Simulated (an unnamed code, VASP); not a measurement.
**MoS2 in two plane-wave programs**

Wanted: the spread between two codes on one cell, functional and k mesh. The cell is taken from a series of VASP runs on this material, whose earlier steps may have relaxed, scaled or displaced it; both programs get it as it stands. Other levels of theory on this material are compared in a session of their own. Valence electrons are named where the data sets of a main pair hold unlike numbers.

Method: plane waves, with VASP 6.6.1 beside it; band structure at PBEsol, spin-orbit coupling, in the unnamed code.

## (1) Starting point

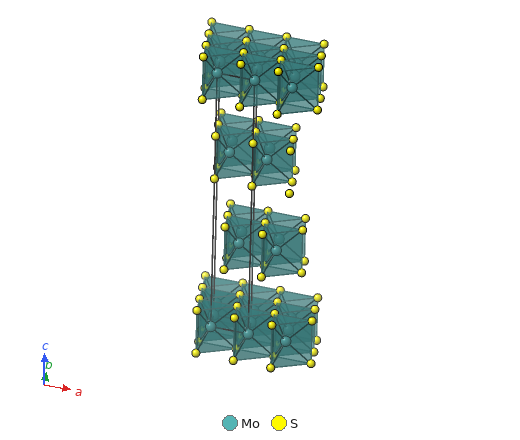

Start, viewed slightly off an axis; molybdenum teal, sulfur yellow. 2×2×1 cells are drawn. This picture shows the conventional cell, with its axes. Bonds to atoms that aren't drawn are left out. Some periodic images of atoms are drawn too.

## (2) VASP: band structure, PBEsol, spin-orbit coupling

Levels along a path test the potential and the projectors away from the mesh points.

Lines of VASP's logs that name or quote its potential files are left out.

Contents of INCAR:

```
SYSTEM = MoS2
PREC = Accurate
ENCUT = 400
EDIFF = 1E-06
NELM = 100
ISMEAR = 0
SIGMA = 0.02
LREAL = .FALSE.
ALGO = Normal
GGA = PS
LNONCOLLINEAR = .TRUE.
MAGMOM = 0 0 0 0 0 0 0 0 0
NBANDS = 38
GGA_COMPAT = .FALSE.
LASPH = .TRUE.
LSORBIT = .TRUE.
LMAXMIX = 4
LORBIT = 11
LWAVE = .FALSE.
LCHARG = .FALSE.
KPAR = 4
ISIF = 2
```

Contents of POSCAR:

```
MoS2
1.0
    1.5799999400      0.9122133910      6.1500000000
   -1.5799999400      0.9122133910      6.1500000000
    0.0000000000     -1.8244267820      6.1500000000
Mo S
1 2
Direct
    0.0000969778      0.0000969778      0.0000969778
    0.2493547625      0.2493547625      0.2493547625
    0.4175482597      0.4175482597      0.4175482597
```

Contents of KPOINTS:

```
Automatic mesh
0
Gamma
10 10 10
0 0 0
```

Contents of KPOINTS_OPT:

```
Line mode
16
Line-mode
Reciprocal
  0.00000000   0.00000000   0.00000000 GAMMA
  0.50000000   0.00000000   0.00000000 L

  0.50000000   0.00000000   0.00000000 L
  0.50000000   0.18133401  -0.18133401 B1

  0.81866599   0.50000000   0.18133401 B
  0.50000000   0.50000000   0.50000000 Z

  0.50000000   0.50000000   0.50000000 Z
  0.00000000   0.00000000   0.00000000 GAMMA

  0.00000000   0.00000000   0.00000000 GAMMA
  0.34066700   0.00000000  -0.34066700 X

  0.65933300   0.34066700   0.00000000 Q
  0.50000000   0.50000000   0.00000000 F

  0.50000000   0.50000000   0.00000000 F
  0.65933300   0.65933300   0.18133401 P1

  0.65933300   0.65933300   0.18133401 P1
  0.50000000   0.50000000   0.50000000 Z

  0.50000000   0.00000000   0.00000000 L
  0.81866599   0.34066700   0.34066700 P
```

PAW data sets: Mo_sv and S (PBE family, release 64).

The run is started by

```console
$ mpirun -np 4 vasp_ncl
```

Numbers of over 12 decimals in the logs are rounded to 6 here.

The program printed:

```text
[banner, memory and clock lines left out]
running    4 mpi-ranks, on    1 nodes
 distrk:  each k-point on    1 cores,    4 groups
 distr:  one band on    1 cores,    1 groups

 POSCAR found type information on POSCAR MoS
 POSCAR found :  2 types and       3 ions
|                                                                             |
|               ----> ADVICE to this user running VASP <----                  |
|                                                                             |
|     You enforced a specific xc type in the INCAR file but a different       |
|     [... a line on the potential file left out ...]
|     I HOPE YOU KNOW WHAT YOU ARE DOING!                                     |
|                                                                             |

 LDA part: xc-table for (Slater+PW92), standard interpolation
 POSCAR, INCAR and KPOINTS ok, starting setup
 FFT: planning ... GRIDC
 FFT: planning ... GRID_SOFT
 FFT: planning ... GRID
 WAVECAR not read
 entering main loop
       N       E                     dE             d eps       ncg     rms          rms(c)
DAV:   1     0.176114714747E+03    0.17611E+03   -0.12038E+04 18296   0.106E+03
DAV:   2    -0.161229600524E+02   -0.19224E+03   -0.18454E+03 20160   0.310E+02
DAV:   3    -0.248620966470E+02   -0.87391E+01   -0.86063E+01 20354   0.610E+01
DAV:   4    -0.250018385678E+02   -0.13974E+00   -0.13960E+00 20164   0.808E+00
DAV:   5    -0.250043447914E+02   -0.25062E-02   -0.25059E-02 20224   0.106E+00    0.258E+01
DAV:   6    -0.239062235190E+02    0.10981E+01   -0.52792E+00 18260   0.202E+01    0.867E+00
DAV:   7    -0.236559640482E+02    0.25026E+00   -0.17806E+00 17636   0.116E+01    0.587E+00
DAV:   8    -0.235444048687E+02    0.11156E+00   -0.24325E-01 19060   0.439E+00    0.203E+00
DAV:   9    -0.235450367117E+02   -0.63184E-03   -0.34554E-02 19722   0.118E+00    0.730E-01
DAV:  10    -0.235431468438E+02    0.18899E-02   -0.72816E-03 18926   0.755E-01    0.245E-01
DAV:  11    -0.235432549949E+02   -0.10815E-03   -0.65026E-04 20014   0.161E-01    0.776E-02
DAV:  12    -0.235431923126E+02    0.62682E-04   -0.25046E-04 19112   0.128E-01    0.215E-02
DAV:  13    -0.235431950785E+02   -0.27659E-05   -0.21315E-05 18924   0.341E-02    0.162E-02
DAV:  14    -0.235431975298E+02   -0.24512E-05   -0.30512E-06 17278   0.122E-02    0.436E-03
DAV:  15    -0.235431977564E+02   -0.22665E-06   -0.22859E-07 12736   0.343E-03
   1 F= -.23543198E+02 E0= -.23543198E+02  d E =-.239616E-87  mag=    -0.0000    -0.0000    -0.0000
 Start KPOINTS_OPT (optional k-point list driver)
k-point batch [1-144\144]
       N       E                     dE             ncg
DAV:   1    -0.586432116392E+04   -0.93271E+05    12192
DAV:   2    -0.333999679159E+05   -0.27536E+05    13334
DAV:   3    -0.346225521977E+05   -0.12226E+04    13112
DAV:   4    -0.346428113345E+05   -0.20259E+02    13100
DAV:   5    -0.346431737724E+05   -0.36244E+00    13172
DAV:   6    -0.346431835611E+05   -0.97886E-02    13180
DAV:   7    -0.346431838822E+05   -0.32117E-03    13182
DAV:   8    -0.346431838939E+05   -0.11616E-04     9908
DAV:   9    -0.346431838945E+05   -0.65817E-06     7922
```

OUTCAR, selected parts (step 2):

```text
ion  position               nearest neighbor table
   1  0.000  0.000  0.000-   2 2.39   2 2.39   2 2.39   3 2.40   3 2.40   3 2.40
   2  0.249  0.249  0.249-   1 2.39   1 2.39   1 2.39
   3  0.418  0.418  0.418-   1 2.40   1 2.40   1 2.40

  LATTYP: Found a trigonal (rhomboedric) cell.
 ALAT       =     6.4149070984
 COS(alpha) =     0.8786713419

 Subroutine GETGRP returns: Found  6 space group operations
 (whereof  6 operations were pure point group operations)

The static configuration has the point symmetry C_3v.

 Found    220 irreducible k-points:

   k-points           NKPTS =    220   k-points in BZ     NKDIM =    220   number of bands    NBANDS=     38

   dimension x,y,z NGX =    42 NGY =   42 NGZ =   42
   dimension x,y,z NGXF=    84 NGYF=   84 NGZF=   84

   ENCUT  =  400.0 eV  29.40 Ry    5.42 a.u.  10.46 10.46 10.46*2*pi/ulx,y,z

   NELECT =      26.0000    total number of electrons

 k-points in reciprocal lattice and weights: Automatic mesh
   0.00000000  0.00000000  0.00000000       0.001
   0.10000000  0.00000000  0.00000000       0.003
  -0.10000000 -0.00000000  0.00000000       0.003
   0.20000000  0.00000000  0.00000000       0.003
  -0.20000000 -0.00000000  0.00000000       0.003
   0.30000000  0.00000000  0.00000000       0.003
  -0.30000000  0.00000000 -0.00000000       0.003
   0.40000000 -0.00000000  0.00000000       0.003
  -0.40000000  0.00000000  0.00000000       0.003
[...]
-0.40000000  0.50000000  0.40000000       0.006
   0.50000000  0.50000000  0.50000000       0.001

 average (electrostatic) potential at core
       1 -74.4436       2 -84.4375       3 -84.4420

 E-fermi :   7.8324

 k-point     1 :       0.0000    0.0000    0.0000
  band No.  band energies     occupation
    ...
     22       5.3296      1.00000
     23       6.3165      1.00000
     24       6.3165      1.00000
     25       6.3436      1.00000
     26       6.3436      1.00000
     27       9.5586      0.00000
     28       9.5586      0.00000
     29       9.6401      0.00000
     30       9.6401      0.00000
     31      10.0151      0.00000
    ...

 k-point     2 :       0.1000    0.0000    0.0000
  band No.  band energies     occupation
    ...
     22       5.0509      1.00000
     23       6.2735      1.00000
     24       6.2799      1.00000
     25       6.5552      1.00000
     26       6.5584      1.00000
     27       9.4670      0.00000
     28       9.5091      0.00000
     29       9.5243      0.00000
     30       9.5674      0.00000
     31       9.7964      0.00000
    ...

 k-point     3 :      -0.1000   -0.0000    0.0000
  band No.  band energies     occupation
    ...
     22       5.0509      1.00000
     23       6.2735      1.00000
     24       6.2799      1.00000
     25       6.5552      1.00000
     26       6.5584      1.00000
     27       9.4670      0.00000
     28       9.5091      0.00000
     29       9.5243      0.00000
     30       9.5674      0.00000
     31       9.7964      0.00000
    ...

  Total       -0.5223917     -0.5223917      0.0373615      0.0000000      0.0000000      0.0000000
  in kB      -15.7371811    -15.7371811      1.1255252      0.0000000      0.0000000      0.0000000
  external PRESSURE =     -10.1162790 kB  Pullay stress =       0.0000000 kB

  energy-cutoff  :      400.00
  volume of cell :       53.18
      direct lattice vectors                 reciprocal lattice vectors
     1.579999940  0.912213391  6.150000000     0.316455708  0.182705788  0.054200542
    -1.579999940  0.912213391  6.150000000    -0.316455708  0.182705788  0.054200542
     0.000000000 -1.824426782  6.150000000     0.000000000 -0.365411577  0.054200542

 POSITION                                       TOTAL-FORCE (eV/Angst)
 -----------------------------------------------------------------------------------
      0.00000      0.00000      0.00179         0.000000      0.000000      0.000327
      0.00000      0.00000      4.60060         0.000000      0.000000     -0.002580
      0.00000      0.00000      7.70377         0.000000      0.000000      0.002253
 -----------------------------------------------------------------------------------
    total drift:                               -0.000000      0.000000      0.000106

  FREE ENERGIE OF THE ION-ELECTRON SYSTEM (eV)
  ---------------------------------------------------
  free  energy   TOTEN  =       -23.5431977564 eV

  energy  without entropy=      -23.5431977564  energy(sigma->0) =      -23.54319776

 Spin-Orbit-Coupling matrix elements
 Ion:    1  E_soc:     -0.1919593
 Ion:    2  E_soc:     -0.0022510
 Ion:    3  E_soc:     -0.0022473

 total charge
# of ion       s       p       d       tot
------------------------------------------
    1        2.298   6.230   3.983  12.511
    2        1.358   2.322   0.000   3.680
    3        1.359   2.322   0.000   3.680
--------------------------------------------------
tot          5.015  10.874   3.983  19.872

 magnetization (x)
# of ion       s       p       d       tot
------------------------------------------
    1        0.000   0.000   0.000   0.000
    2        0.000  -0.000   0.000  -0.000
    3        0.000   0.000   0.000   0.000
--------------------------------------------------
tot          0.000  -0.000   0.000  -0.000

 magnetization (y)
# of ion       s       p       d       tot
------------------------------------------
    1        0.000   0.000   0.000   0.000
    2        0.000   0.000   0.000   0.000
    3        0.000   0.000   0.000   0.000
--------------------------------------------------
tot          0.000   0.000   0.000   0.000

 magnetization (z)
# of ion       s       p       d       tot
------------------------------------------
    1        0.000   0.000   0.000   0.000
    2        0.000   0.000   0.000   0.000
    3        0.000   0.000   0.000   0.000
--------------------------------------------------
tot          0.000   0.000   0.000   0.000

[... 3 further parts left out ...]
```

The run ends at a pressure of -1.01 GPa, with forces up to 0.0026 eV/Å.

(Continued in part 2 of 2.)

[Lines on the potential files, build, host, timing and source positions are cut from VASP's logs without a mark.]

[Logs are printed without paths, hosts, clocks, repeated set-up lines and the standing remarks that a program may print on its own settings, such as how far it seeks lower states.]

[Hosts, paths, dates, database ids (printed as entryN), source tags and the programs' standing remarks are cut or masked in the printed files.]
